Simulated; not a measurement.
**Single-point calculation, with input and output: I**

The run: single-point calculation of I (Fmmm, 1 atom in the cell). Method and program: DFT PBEsol, scalar-relativistic, plane waves, PAW, no spin polarisation.

The structure derives from a Materials Project entry. Figures and captions count atoms from 1; the log counts them from 0 in places.

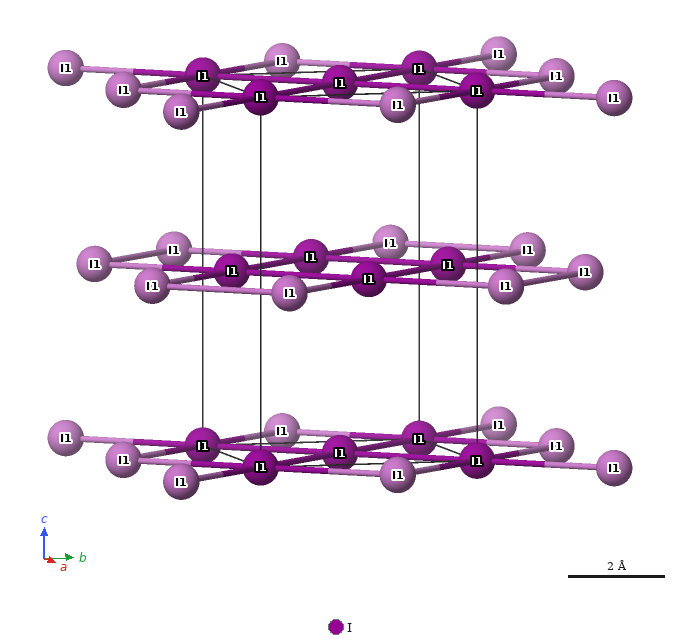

Fig. 1: The input geometry (ball-and-stick view of the cell 4 times as large as that of the calculation, set on its symmetry axes, seen slightly off an axis; neighbours outside the cell are drawn fainter; atoms are numbered from 1 in the order of the input). Near neighbours in the crystal (not all of them lie inside the picture): I has 4 I at 3.23 Å.

## Results in brief

```tsv
quantity	value
outcome	converged
space group (tolerance 0.01 Å)	Fmmm (69)
electrons treated	17
free energy	−7432.2020 eV
Fermi energy	5.832 eV
gap on the k-point mesh	none (metallic)
pressure	−1.38 GPa
largest force (length of the vector)	under 0.001 eV/Å
hardware	1 thread of Arm Neoverse V1, 112 GiB of memory available, shared host
wall time	8.8 s
peak memory	0.34 GiB
```

## Notes

The cell holds an odd number of electrons but the run has no spin polarisation, so it comes out as a metal.

## The input
```yaml
crystal:
  lattice:
    - [2.1922454667, 2.3656004428, 0.0]
    - [2.1922454667, -2.3656004428, 0.0]
    - [-2.1922454667, 0.0, -3.9098401324]
  atoms:
    - { symbol: I, position: [0.0, 0.0, 0.0] }
basis:
  ecutwfc: 420
  fft_grid_basis: typed
kpoints:
  mp_grid: { grid: [10, 10, 10] }
hamiltonian:
  xc: pbesol
  pseudopotentials: { kind: paw }
scf:
  occupations: { method: gaussian, width: 0.05 }
output:
  forces: true
  stress: true
  eigenvalues: true
  bader: true
  write_density: true
  volumetric_format: npy
```

Run as:
```bash
dft run input.yaml --threads 1 --pin off --max-ram 2560MiB --backend cpu --events-out ev --progress --plain --runs-dir out
```

## What the program printed
```
Engine: dft, aarch64-unknown-linux-gnu
Pseudopotentials: kind: paw
Pseudopotential: I, paw, valence charge 17, recommended cutoff 420 eV (normal), I.paw
Functional definition: PBEsol
  exchange = pbesol_x
  correlation = pbesol_c
Crystal: 1 atoms, lattice volume = 40.553 Å³
Basis set: ecut = 420 eV, 797 PW (Γ), exchange–correlation on 48×48×60 points (8 copies of the dense FFT grid, shifted against one another)
Bands: 13, of which v1, the nominal top of the filled ones, is band 9 counted from 1 (8 counted from 0)
Symmetry: 8 space group operations
Space group: Fmmm (ITA 69), of the structure as read, at distance tolerance 3.4e-5 Å
k-points: 171 of 1000
Non-local potential: I, projectors of the file, l = 0: 2, l = 1: 2, l = 2: 2, l = 3: 2
PAW form: soft (Blöchl's): semilocal exchange-correlation on the pseudo side does not see the compensation charge
PAW frozen core: I, regenerated for the run's functional, and the local potential with it (the file was generated under x = pbe(κ = 0.804, μ = 0.2195149727645171), c = pbe(β = 0.06672455060314922))
PAW one-centre angular grid: I, 590 points (default); XC on 64 Gauss nodes
Initial density: superposition of atomic densities (neutral atoms: chi_scale 0, normalization atom), corrected by the library's trained network
Initial wavefunctions: pseudopotential atomic-orbital guess
Functional: x = pbesol(κ = 0.804, μ = 0.12345679012345678), c = pbesol(β = 0.046)
SCF iter   1: F=—  HF=-7432.202678 eV  |F-HF|=—  |Δ(HF+E_count)|=         —  Δρ=2.16e-3  dr2=1.41e-3  ethr=1.77e-3  ⟨swp⟩=6.1  Hψ=14929  notcnv=0
preconditioner: auto → LDOS  [metal: Δε(μ)=0.034 eV  Ē_g=13.141 eV  σ=0.050 eV  W_gap=0.36  n_scr=10 (ndim 8)  ℏωp=15.4 eV  f_vac=0.088  D(μ)=0.64/eV (n_scr^D=2)  β→1.0]
SCF iter   2: F=—  HF=-7432.202053 eV  |F-HF|=—  |Δ(HF+E_count)|=   6.25e-4  Δρ=7.51e-4  dr2=1.81e-4  ethr=8.31e-6  ⟨swp⟩=2.9  Hψ=5640  notcnv=0  defer=18
SCF iter   3: F=—  HF=-7432.202014 eV  |F-HF|=—  |Δ(HF+E_count)|=   3.94e-5  Δρ=1.41e-4  dr2=7.79e-6  ethr=1.07e-6  ⟨swp⟩=2.1  Hψ=2622  notcnv=0  defer=18
SCF iter   4: F=—  HF=-7432.202014 eV  |F-HF|=—  |Δ(HF+E_count)|=   9.33e-8  Δρ=2.30e-5  dr2=1.36e-7  ethr=4.58e-8  ⟨swp⟩=2.0  Hψ=2761  notcnv=0  defer=18
iter 5 did not close the SCF: its close was put off for the readings that it lacked (scf_convergence_deferred on its scf_iter line)
SCF iter   5: F=-7432.202014 eV  HF=-7432.202014 eV  |F-HF|=3.66e-8  |Δ(HF+E_count)|=   4.88e-8  Δρ=8.27e-6  dr2=3.53e-8  ethr=7.99e-10  ⟨swp⟩=2.0  Hψ=3535  notcnv=0  defer=18
SCF iter   6: F=-7432.202014 eV  HF=-7432.202014 eV  |F-HF|=1.18e-10  |Δ(HF+E_count)|=   2.03e-8  Δρ=1.28e-6  dr2=4.57e-10  ethr=2.07e-10  ⟨swp⟩=4.6  Hψ=10596  notcnv=0
SCF 1 converged in 6 iterations: F = -7432.202014 eV  dr2 = 4.57e-10
  greatest PAW one-centre occupation: 0.999 electrons in one spin orbital (limit 2), on the I atom at site 0 (counted from 0), in its partial waves of l = 2
```

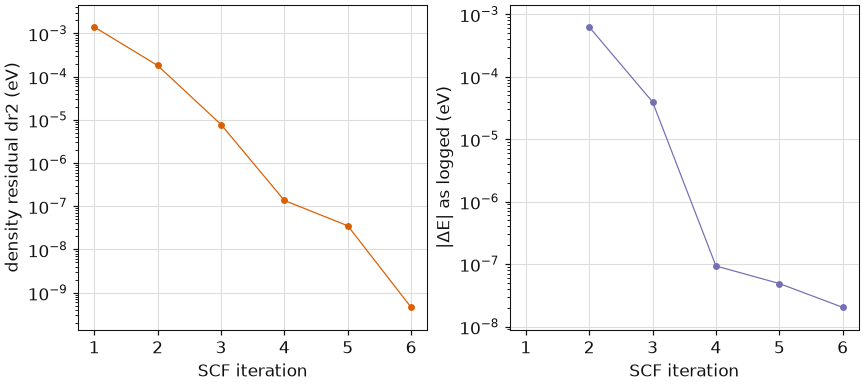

Fig. 2: Convergence of the self-consistent field: density residual dr2 and size of the energy change against the SCF iteration. The residual falls at every step.

```
SCF converged after 6 iterations
Free energy (F): -7432.202014 eV
Harris-Foulkes:  -7432.202014 eV  (|F-HF|=1.18e-10)
Internal energy: -7432.201187 eV  (E = F + TS)
E sigma→0 (E₀):  -7432.201600 eV
Entropy (-TS):   -0.000827 eV (-0.827 meV/atom)
Fermi energy:    5.831526 eV
--- Per-component energies (eV) ---
  E_band       = -389.904981
  E_kinetic    = 188.480412
  E_local      = -1989.196148  (includes V_loc(G=0)·N_el)
  E_nonlocal   = -90.417886
  E_hartree    = 1021.181597
  E_xc         = -126.775646
  E_vxc        = -127.838154  (∫ρ·V_xc dr)
  E_paw        = -4734.428450  (= ΣΔE_a)
  E_vpaw       = -413.295486  (= ΣTr[D̂ρ^β])
  E_aug_tail   = 0.000017  (compensation charges beyond the density's cutoff)
  E_ewald      = -1701.457224
  E_core_change = 0.412142  (= ΣΔE_core)
  E_smearing   = -0.000827  (= −TS)
  E_closure    = 0.000000  (closes the sum)
  Σ components = -7432.202014   (vs F -7432.202014, Δ=0.00e0)
--- Forces (eV/Å), atoms counted from 1 ---
  atom   1  I      0.00000000     0.00000000     0.00000000
  max |Σ_I F_I| component: 3.94e-31 eV/Å
--- Stress (GPa, compression-positive) ---
       -1.746295       0.000000      -0.000000
        0.000000      -1.950135      -0.000000
       -0.000000      -0.000000      -0.434103
  P = ⅓ Tr σ = -1.3768 GPa (-13.768 kbar)
--- Band table (eV; the first three rows and the last of 171) ---
  k-point 0: bands = ["-39.4602", "-39.4403", "-39.2591", "-39.2179", "-39.1793", "-8.0833", "3.9032", "6.6063", "6.8600", "10.2093", "13.4076", "13.9977", "18.0099"]
  k-point 1: bands = ["-39.4602", "-39.4403", "-39.2591", "-39.2178", "-39.1792", "-8.0607", "3.6140", "6.5837", "6.8396", "10.7176", "13.3430", "13.8703", "18.3026"]
  k-point 2: bands = ["-39.4602", "-39.4403", "-39.2591", "-39.2178", "-39.1792", "-8.0003", "2.9793", "6.5257", "6.7870", "12.0018", "13.1874", "13.5904", "18.8566"]
  k-point 170: bands = ["-39.4522", "-39.4203", "-39.2656", "-39.2230", "-39.1651", "-5.2841", "1.7210", "2.0445", "5.0747", "9.6416", "11.5085", "16.3233", "16.3299"]
--- Bader charges: 1 site ---
  site symbol  charge [e]  shift [e]
     0      I      0.0000     0.0000
  estimated error of the sums over rays = 1.1e-5 e
```
